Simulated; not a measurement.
# H3S+ (triplet): inputs that go wrong at distance S1–H3 = 2.478 Å

2 inputs are run for H3S+ (triplet) as typed; the log has to tell whether the result can be used and what must change.

Computed with an electronic-structure code, Gaussian basis. Level: the settings change from run to run.

### Step 1. What is computed

The geometry derives from a PBE0/def2-TZVP stationary point (not a proven minimum). One bond is set to the value named and the two fragments are kept rigid.

4 atoms, charge 1, spin multiplicity 3.

Atoms are counted from 1 here; the program's logs count them from 0.

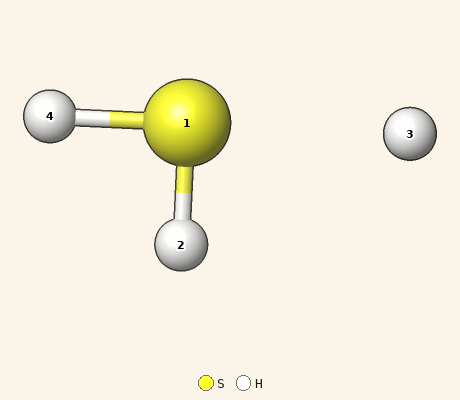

The structure; sulfur yellow, hydrogen white; atoms are numbered from 1 in the order of the file.

### Step 2. Attempt 1

File in.yaml:

```yaml
crystal:
  periodic: [false, false, false]
  atoms:
    - {symbol: S, position_ang: [0.000000, -0.039139, -0.027515]}
    - {symbol: H, position_ang: [0.000000, 1.318341, -0.027515]}
    - {symbol: H, position_ang: [0.000000, -0.036023, 2.450483]}
    - {symbol: H, position_ang: [0.000000, -0.037228, -1.547642]}
basis:
  gaussian: {orbitals: def2-SVPD}
total_charge: 1
magnetization: {spin_polarized: false, initial_magnetization: 2}
correlation: {method: fic_mrcisd_q, electrons: valence, active_space: {window: {electrons: 4, orbitals: 4}, states: [{multiplicity: 3, weights: [1, 1]}], root: 2}}
scf: {lower_state_search: off}
```

Launch:

```bash
dft run in.yaml --threads 1 --pin off --events-out ev --progress --plain --max-ram 2393MiB
```

Output:

```text
Error: the active space averages no state 2, counted from zero
```

Wall time 0.06 s (1 thread of AMD EPYC, shared host).

What is wrong: The run was refused. The root asked for lies beyond the states averaged. Cure: average more states or name a lower root.

### Step 3. Attempt 2

File in.yaml:

```yaml
crystal:
  periodic: [false, false, false]
  atoms:
    - {symbol: S, position_ang: [0.000000, -0.039139, -0.027515]}
    - {symbol: H, position_ang: [0.000000, 1.318341, -0.027515]}
    - {symbol: H, position_ang: [0.000000, -0.036023, 2.450483]}
    - {symbol: H, position_ang: [0.000000, -0.037228, -1.547642]}
basis:
  gaussian: {orbitals: STO-3G}
total_charge: 1
magnetization: {spin_polarized: false, initial_magnetization: 2}
correlation: {active_space: {ras: {orbitals: [8, 2, 2], electrons: 15, max_holes: 2, max_particles: 2}, fixed_orbitals: true}}
accuracy: high
```

Same command.

Output:

```text
Functional definition: HF
  name "HF"
  cite "Fock, Z. Phys. 61, 126 (1930) doi:10.1007/BF01340294"
  parent pbe
  exchange = exact_x
  correlation = 0
180 factors; integrals over basis functions are off by at most 9.4e-9 eV
mean field evaluation 1: about -10734.7675 eV, gradient 6.6e0 eV
mean field evaluation 2: about -10734.7829 eV, gradient 6.6e0 eV
mean field evaluation 4: about -10735.1686 eV, gradient 8.1e-1 eV
mean field evaluation 8: about -10735.1806 eV, gradient 1.0e-6 eV
mean field -10735.18063044 eV, -394.5106116018 hartree, gradient 2.5e-8 eV, S^2 2.000000; 0 other end points of the search recorded, 0 dependent functions left out
reference -10735.18063044 eV, -394.5106116018 hartree; 10, 8 occupied and 2, 4 virtual orbitals, 180 factors
Error: 15 electrons in 12 orbitals form no window around the highest filled level of the reference
```

It took 0.21 s on 1 thread of AMD EPYC, shared host.

What is wrong: The run stopped with an error. The electron count of the restricted space is wrong. To mend it, count the correlated electrons again.

### Step 4. Summary

```
attempt                    level                ended                                                cause    time
      1  MRCISD+Q(4,4)/def2-SVPD              refused   the root asked for lies beyond the states averaged  0.06 s
      2              CISD/STO-3G  stopped by an error  the electron count of the restricted space is wrong  0.21 s
```

1 refused, 1 stopped by an error.
